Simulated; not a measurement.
**Si2PH (triplet): correlated methods under varied settings**

Aim: run Si2PH (triplet) at one geometry under a spread of methods and options, and see what each costs and gives.

Method: the settings change from run to run; program: unnamed code, Gaussian basis.

18 further runs of the same task are left out: 7 that didn't finish, 11 set aside as unsound or not needed.

## 1. The geometry

The geometry is a PBE0/def2-TZVP stationary point (not a proven minimum) of the parent state, kept for this charge and spin.

4 atoms, charge 0, spin multiplicity 3.

Atoms are counted from 1 here; the program's logs count them from 0.

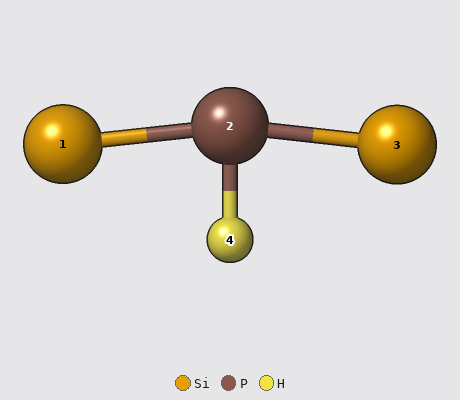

The geometry (silicon amber, phosphorus brown, hydrogen yellow); atoms are numbered from 1 in the order of the file.

## 2. MP2 on UHF/cc-pVDZ

Input file in.yaml:

```yaml
crystal:
  periodic: [false, false, false]
  atoms:
    - {symbol: Si, position_ang: [0.000000, 0.068696, 2.125663]}
    - {symbol: P, position_ang: [0.000000, -0.166364, 0.000000]}
    - {symbol: Si, position_ang: [0.000000, 0.068696, -2.125663]}
    - {symbol: H, position_ang: [-0.000001, 1.283999, 0.000000]}
basis:
  gaussian: {orbitals: cc-pVDZ}
magnetization: {spin_polarized: true, initial_magnetization: 2}
correlation: {method: mp2, electrons: outside_noble_gas}
```

On the command line:

```
$ dft run in.yaml --threads 1 --pin off --events-out ev --progress --plain --max-ram 2393MiB
```

Output:

```text
Functional definition: HF
  name "HF"
  cite "Fock, Z. Phys. 61, 126 (1930) doi:10.1007/BF01340294"
  parent pbe
  exchange = exact_x
  correlation = 0
606 factors; integrals over basis functions are off by at most 1.4e-3 eV
mean field evaluation 1: about -25007.1093 eV, gradient 7.2e0 eV
mean field evaluation 2: about -25007.1394 eV, gradient 7.2e0 eV
mean field evaluation 4: about -25008.1464 eV, gradient 2.1e0 eV
mean field evaluation 8: about -25008.3489 eV, gradient 1.9e-1 eV
mean field evaluation 16: about -25008.3504 eV, gradient 7.9e-3 eV
mean field evaluation 32: about -25008.3781 eV, gradient 4.9e-1 eV
mean field evaluation 64: about -25008.2763 eV, gradient 1.2e0 eV
mean field evaluation 96: about -25008.4659 eV, gradient 1.8e-1 eV
mean field evaluation 128: about -25007.6844 eV, gradient 4.3e0 eV
mean field evaluation 160: about -25008.4325 eV, gradient 1.2e0 eV
mean field -25008.53071551 eV, -919.0465524042 hartree, gradient 3.0e-6 eV, S^2 2.209433; 15 other end points of the search recorded, 0 dependent functions left out
15 core orbitals not correlated: weight in the atoms' cores, before any rotation towards them, 1.000 or more for the frozen orbitals, at most 0.000 for the correlated occupied ones
reference -25008.53071551 eV, -919.0465524042 hartree; 8, 6 occupied and 36, 38 virtual orbitals, 606 factors
second order -6.88488241 eV of doubles, -0.00000000 eV of singles
Total energy: -25015.41559792 eV, -919.2995671659 hartree
```

Wall time 7.5 s (1 thread of Arm Neoverse V1, shared host).

From the report: ⟨S²⟩ of the determinant 2.209 (pure triplet: 2.00).

## 3. CASCI(6,4)/STO-3G

Input file in.yaml:

```yaml
crystal:
  periodic: [false, false, false]
  atoms:
    - {symbol: Si, position_ang: [0.000000, 0.068696, 2.125663]}
    - {symbol: P, position_ang: [0.000000, -0.166364, 0.000000]}
    - {symbol: Si, position_ang: [0.000000, 0.068696, -2.125663]}
    - {symbol: H, position_ang: [-0.000001, 1.283999, 0.000000]}
basis:
  gaussian: {orbitals: STO-3G}
magnetization: {spin_polarized: false, initial_magnetization: 2}
hamiltonian: {pseudopotentials: {relativity: scalar}}
correlation: {active_space: {window: {electrons: 6, orbitals: 4}, fixed_orbitals: true, states: [{multiplicity: 3, weights: [1, 1, 1]}]}}
accuracy: high
scf: {lower_state_search: off}
output: {forces: true}
```

Launched as before.

Output, cut to the lines that bear on the results:

```text
Functional definition: HF
  name "HF"
  cite "Fock, Z. Phys. 61, 126 (1930) doi:10.1007/BF01340294"
  parent pbe
[...]
508 factors; integrals over basis functions are off by at most 7.8e-9 eV
[...]
mean field -24763.50827454 eV, -910.0421437807 hartree, gradient 9.7e-9 eV, S^2 2.000000; 0 other end points of the search recorded, 0 dependent functions left out
reference -24763.50827454 eV, -910.0421437807 hartree; 23, 21 occupied and 5, 7 virtual orbitals, 508 factors
state -24763.50827454 eV, -910.0421437807 hartree
state -24757.07537698 eV, -909.8057391557 hartree
state -24756.80950228 eV, -909.7959684407 hartree
[...]
Total energy: -24759.13105127 eV, -909.8812837923 hartree
Relativity: scalar
Atom 0 at     0.000000     0.068696     2.125663 Å, force     0.000001    -0.877789     1.325136 eV/Å
Atom 1 at     0.000000    -0.166364     0.000000 Å, force    -0.000003     3.362019     0.000000 eV/Å
Atom 2 at     0.000000     0.068696    -2.125663 Å, force     0.000001    -0.877789    -1.325136 eV/Å
Atom 3 at    -0.000001     1.283999     0.000000 Å, force     0.000001    -1.606442     0.000000 eV/Å
Dipole moment:     0.000000    -0.029614    -0.000000 e Å
Checks for a lower state left out: starts, cluster_reference, orbital_swaps, neighbouring_geometries, increment
```

Wall time 0.87 s (1 thread of Arm Neoverse V1, shared host).

From the report: 4 determinants; active occupations (of the averaged states) 1.67, 1.67, 1.67, 1.00.

## 4. MP2 on UHF/STO-3G

Input file in.yaml:

```yaml
crystal:
  periodic: [false, false, false]
  atoms:
    - {symbol: Si, position_ang: [0.000000, 0.068696, 2.125663]}
    - {symbol: P, position_ang: [0.000000, -0.166364, 0.000000]}
    - {symbol: Si, position_ang: [0.000000, 0.068696, -2.125663]}
    - {symbol: H, position_ang: [-0.000001, 1.283999, 0.000000]}
basis:
  gaussian: {orbitals: STO-3G, fitting: {mean_field: def2-universal-jkfit}}
magnetization: {spin_polarized: true, initial_magnetization: 2}
correlation: {method: mp2, electrons: valence}
```

Launched as before.

Output, cut to the lines that bear on the results:

```text
Functional definition: HF
  name "HF"
  cite "Fock, Z. Phys. 61, 126 (1930) doi:10.1007/BF01340294"
  parent pbe
[...]
402 factors; integrals over basis functions are off by at most 8.1e-3 eV
[...]
mean field -24721.15614779 eV, -908.4857318300 hartree, gradient 1.4e-6 eV, S^2 2.020743; 13 other end points of the search recorded, 0 dependent functions left out
15 core orbitals not correlated: weight in the atoms' cores, before any rotation towards them, 0.999 or more for the frozen orbitals, at most 0.000 for the correlated occupied ones
reference -24721.15614779 eV, -908.4857318300 hartree; 8, 6 occupied and 5, 7 virtual orbitals, 402 factors
second order -2.15602667 eV of doubles, -0.00000000 eV of singles
Total energy: -24723.31217446 eV, -908.5649643487 hartree
```

Wall time 1.8 s (1 thread of Arm Neoverse V1, shared host).

From the report: ⟨S²⟩ of the determinant 2.021 (pure triplet: 2.00).

## 5. BCCD on UHF/cc-pVDZ

Edit in.yaml of step 4 so:

```diff
@@ -8,4 +8,6 @@
 basis:
-  gaussian: {orbitals: STO-3G, fitting: {mean_field: def2-universal-jkfit}}
+  gaussian: {orbitals: cc-pVDZ}
 magnetization: {spin_polarized: true, initial_magnetization: 2}
-correlation: {method: mp2, electrons: valence}
+correlation: {method: bccd, electrons: outside_noble_gas}
+scf: {omitted_lower_state_checks: [cluster_reference]}
+output: {forces: true}
```

The command is unchanged.

Output, cut to the lines that bear on the results:

```text
Functional definition: HF
  name "HF"
  cite "Fock, Z. Phys. 61, 126 (1930) doi:10.1007/BF01340294"
  parent pbe
[...]
606 factors; integrals over basis functions are off by at most 1.4e-3 eV
[...]
mean field -25008.53071551 eV, -919.0465524042 hartree, gradient 3.0e-6 eV, S^2 2.209433; 15 other end points of the search recorded, 0 dependent functions left out
15 core orbitals not correlated: weight in the atoms' cores, before any rotation towards them, 1.000 or more for the frozen orbitals, at most 0.000 for the correlated occupied ones
reference -25008.53071551 eV, -919.0465524042 hartree; 8, 6 occupied and 36, 38 virtual orbitals, 606 factors
second order -6.88488241 eV of doubles, -0.00000000 eV of singles
cycle   1  -7.68262398 eV  change   -8.0e-1 eV  update   1.3e-1
[...]
cycle  30  -8.25990238 eV  change   -3.6e-7 eV  update   1.0e-7
WARN: the results are in doubt because among natural orbitals full CI differs from the method by -0.113 eV
[...]
WARN: the results are in doubt because the forces break the atoms' symmetry
Total energy: -25016.79061790 eV, -919.3500982180 hartree
Atom 0 at     0.000000     0.068696     2.125663 Å, force    -0.000000     0.028230     0.880570 eV/Å
Atom 1 at     0.000000    -0.166364     0.000000 Å, force     0.000000    -0.130881    -0.000754 eV/Å
Atom 2 at     0.000000     0.068696    -2.125663 Å, force    -0.000000     0.025464    -0.884509 eV/Å
Atom 3 at    -0.000001     1.283999     0.000000 Å, force    -0.000000     0.077187     0.004693 eV/Å
Dipole moment:    -0.000000     0.010224     0.002442 e Å
In doubt: the forces break the atoms' symmetry
In doubt: among natural orbitals full CI differs from the method by -0.113 eV
Checks for a lower state left out: cluster_reference
```

It took 18 s on 1 thread of Arm Neoverse V1, shared host; peak memory 0.25 GiB.

From the report: ⟨S²⟩ of the determinant 2.209 (pure triplet: 2.00); correlation -8.2599 eV; largest double amplitude 0.12. The program marks this result as in doubt; its last lines say why.

## 6. CCSD(T) on ROHF/cc-pVDZ

Input file in.yaml:

```yaml
crystal:
  periodic: [false, false, false]
  atoms:
    - {symbol: Si, position_ang: [0.000000, 0.068696, 2.125663]}
    - {symbol: P, position_ang: [0.000000, -0.166364, 0.000000]}
    - {symbol: Si, position_ang: [0.000000, 0.068696, -2.125663]}
    - {symbol: H, position_ang: [-0.000001, 1.283999, 0.000000]}
basis:
  gaussian: {orbitals: cc-pVDZ, point_charges: [{charge: 0.50, position_ang: [4.568, -0.313, 0.138]}]}
magnetization: {spin_polarized: false, initial_magnetization: 2}
correlation: {method: ccsd_t, electrons: outside_noble_gas}
output: {forces: true}
```

Same command.

Output, cut to the lines that bear on the results:

```text
Functional definition: HF
  name "HF"
  cite "Fock, Z. Phys. 61, 126 (1930) doi:10.1007/BF01340294"
  parent pbe
[...]
606 factors; integrals over basis functions are off by at most 1.4e-3 eV
[...]
mean field -25008.21820789 eV, -919.0350679610 hartree, gradient 5.8e-6 eV, S^2 2.000000; 17 other end points of the search recorded, 0 dependent functions left out
[...]
determinant -25008.21820789 eV, -919.0350679610 hartree, with singles and doubles -25016.74711350 eV, -919.3484994609 hartree
determinant -25008.21725828 eV, -919.0350330633 hartree, with singles and doubles -25016.74653487 eV, -919.3484781968 hartree
determinant -25008.03446478 eV, -919.0283155259 hartree, with singles and doubles -25016.28096420 eV, -919.3313687901 hartree
determinant -25007.78964361 eV, -919.0193185139 hartree, with singles and doubles -25016.83922362 eV, -919.3518844455 hartree
[...]
reference -25007.78964361 eV, -919.0193185139 hartree; 8, 6 occupied and 36, 38 virtual orbitals, 606 factors
second order -8.19558119 eV of doubles, -0.18343837 eV of singles
cycle   1  -8.45417007 eV  change    -1.1e0 eV  update   1.1e-1
[...]
cycle  21  -9.05002903 eV  change   -9.9e-8 eV  update   8.7e-7
perturbative correction -0.58592784 eV, -0.0215324510 hartree
WARN: these amplitudes may be one of several solutions (largest doubles amplitude 0.13, level shift 2.54 eV)
[...]
Total energy: -25017.42560047 eV, -919.3734333972 hartree
Atom 0 at     0.000000     0.068696     2.125663 Å, force     0.002940     0.057760     1.205090 eV/Å
Atom 1 at     0.000000    -0.166364     0.000000 Å, force     0.033427    -0.219002    -0.046471 eV/Å
Atom 2 at     0.000000     0.068696    -2.125663 Å, force    -0.000714     0.059031    -1.148369 eV/Å
Atom 3 at    -0.000001     1.283999     0.000000 Å, force    -0.001288     0.101402    -0.010912 eV/Å
Dipole moment:    -0.129893     0.028219    -0.023412 e Å
```

Run time: 40 s. Hardware: 1 thread of Arm Neoverse V1, shared host.

From the report: correlation -9.6360 eV; T1 0.033; largest double amplitude 0.13. The report flags that the cluster equations may have other roots.

[end of part 1 of 2]
